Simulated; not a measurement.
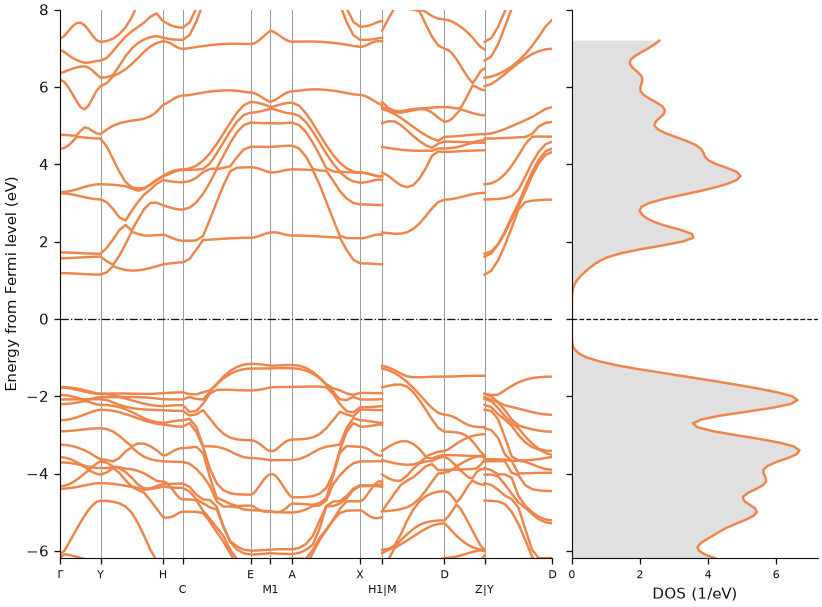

Band structure and density of states. Energies are counted from the Fermi level. The DOS curve is built from the levels of the k mesh with Gaussians 0.55 eV wide, which also blur the band edges; ripples of that width can come from the mesh.

Which system does the plot belong to?
A. PdAl₃, space group Pm-3m (No. 221), 4 atoms in the cell (cubic a = 3.947 Å); PBEsol+SOC
B. GaGe₃, space group P4/mmm, 4 atoms in the cell (a = 4.193 Å, c = 4.278 Å (tetragonal axes)); PBEsol
C. Ta₂O₅, space group P2/m (No. 10), 7 atoms in the cell (a = 3.84 Å, b = 3.86 Å, c = 6.78 Å, α = 90.00°, β = 105.57°, γ = 90.00°); revPBE

Answer. C. The material is gapped. The gap along this path is 2.31 eV and indirect, from the valence-band top at E to the conduction-band bottom at Y; the smallest direct gap is 2.95 eV, at Γ. At Γ the lowest conduction band lies only 0.04 eV higher. At A the top valence band lies only 0.03 eV lower. The top valence level at E is a single band, not degenerate (spin aside). The next level lies only 0.12 eV lower. The top valence band spans 0.8 eV and the lowest conduction band 2.1 eV.

revPBE, built-in PAW, no spin polarisation, no spin-orbit coupling, 7×7×4 k mesh, 420 eV cutoff, Fermi-Dirac smearing of 0.05 eV.

Spin-orbit coupling is left out, which matters for Ta. The PAW data sets were made with another functional. LDA, GGA and most meta-GGA functionals understate gaps. The cell is at 7 GPa in this functional. The cell comes from a database of computed structures, and whether it is the stable form of this composition wasn't checked. In reduced coordinates of the cell that was run, Y is (0, 0, 0.5), H is (−0.457, 0, 0.716), C is (−0.5, 0, 0.5), E is (−0.5, 0.5, 0.5), M1 is (−0.543, 0.5, 0.284), A is (−0.5, 0.5, 0), X is (−0.5, 0, 0), H1 is (−0.543, 0, 0.284), M is (−0.457, 0.5, 0.716), D is (0, 0.5, 0.5) and Z is (0, 0.5, 0).

Wall times: PBEsol band structure (4 atoms), 1.7 s on 2 threads of AMD EPYC 9R45 (Zen 5); revPBE band structure (7 atoms), 6.7 s on 4 threads of Arm Neoverse V2; PBEsol band structure with spin-orbit coupling (4 atoms), 19 s on 2 threads of Arm Neoverse V2. Launch command of the longest: `dft run input.yaml --threads 2 --pin off --max-ram 5632MiB --backend cpu --events-out ev --progress --plain --runs-dir out`. This isn't a like-for-like benchmark. The hosts were shared, so the times are rough. The program was a development build.
